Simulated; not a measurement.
Single-point calculation, with input and output: CH5LiSi2

CH5LiSi2, computed with RKS PBE0-D4/def2-TZVPP.

The geometry comes from this level: PBE0-D4/def2-TZVP.

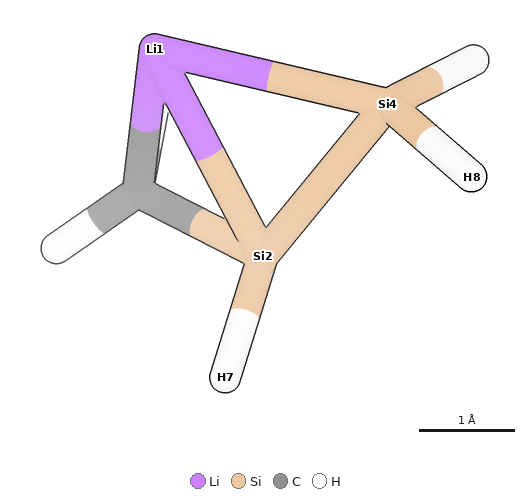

Figure 1. The structure (stick view, seen at a tilt; atoms are numbered from 1 in the order of the input). Sticks mark near contacts. Bond lengths as drawn: C–H 1.09 Å, C–Li 2.18 Å, C–Si 1.75 Å, H–Si 1.50 Å, Li–Si 2.54 to 2.55 Å and Si–Si 2.31 Å.

Input:
```yaml
crystal:
  periodic: [false, false, false]
  atoms:
    - {symbol: Li, position_ang: [0.796854, -0.815420, -1.277106]}
    - {symbol: Si, position_ang: [0.097517, 1.258161, 0.008527]}
    - {symbol: C, position_ang: [-0.791098, 0.680775, -1.386094]}
    - {symbol: Si, position_ang: [1.099004, -0.428003, 1.223340]}
    - {symbol: H, position_ang: [-1.429492, -0.205404, -1.309848]}
    - {symbol: H, position_ang: [-1.082089, 1.336563, -2.200873]}
    - {symbol: H, position_ang: [0.757627, 2.571524, -0.268908]}
    - {symbol: H, position_ang: [2.000058, 0.273528, 2.189262]}
    - {symbol: H, position_ang: [-0.028855, -0.966795, 2.055232]}
basis:
  gaussian: {orbitals: def2-TZVPP}
hamiltonian: {xc: pbe0, dispersion: d4}
output: {orbitals: {seedname: orbitals}}
```

Machine: 2 threads of Arm Neoverse V1, 23 GiB of memory available, shared host.

Command:
```bash
dft run in.yaml --threads 2 --pin off --events-out ev --progress --plain --max-ram 4352MiB
```

Output:
```
Functional definition: PBE0
  name "PBE0"
  cite "Adamo & Barone, J. Chem. Phys. 110, 6158 (1999) doi:10.1063/1.478522"
  cite "Perdew, Burke & Ernzerhof, Phys. Rev. Lett. 77, 3865 (1996) doi:10.1103/PhysRevLett.77.3865"
  parent pbe
  parameter a = 0.25
  parameter kappa = 0.804
  parameter beta = 0.06672455060314922
  exchange = (1 - a)*pbe_x(kappa = kappa, mu = beta*pi^2/3) + a*exact_x
  correlation = pbe_c(beta = beta)
1202 factors; their error is unknown
mean field evaluation 1: about -17060.5794 eV, gradient 6.0e1 eV
mean field evaluation 2: about -17041.4846 eV, gradient 8.7e1 eV
mean field evaluation 4: about -17069.4698 eV, gradient 5.4e0 eV
mean field evaluation 8: about -17069.5882 eV, gradient 2.5e-1 eV
mean field evaluation 16: about -17069.5883 eV, gradient 6.0e-5 eV
mean field -17069.58831368 eV, -627.2958003453 hartree, gradient 6.0e-5 eV, S^2 0.000000; 0 other end points of the search recorded, 0 dependent functions left out
reference -17069.58835258 eV, -627.2958017748 hartree; 21, 21 occupied and 183, 183 virtual orbitals, 1202 factors
Total energy: -17069.75499488 eV, -627.3019257664 hartree
```

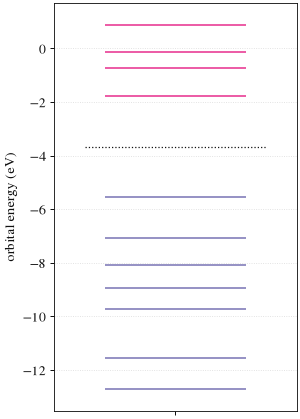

Figure 2. Orbital energies near the frontier; the dotted line parts filled from empty levels, and levels within 0.02 eV of each other stand side by side. Highest filled −5.55 eV, lowest empty −1.78 eV, 3.77 eV apart.

Results in brief:

| quantity | value |
| --- | --- |
| outcome | converged |
| total energy | −17069.7550 eV |
| mean-field energy | −17069.5884 eV |
| dispersion energy | −0.1666 eV |
| SCF solution under orbital rotations | stable |
| HOMO | −5.55 eV |
| LUMO | −1.78 eV |
| wall time | 3.8 s (CPU time 7.3 s) |
| peak memory | 0.41 GiB |
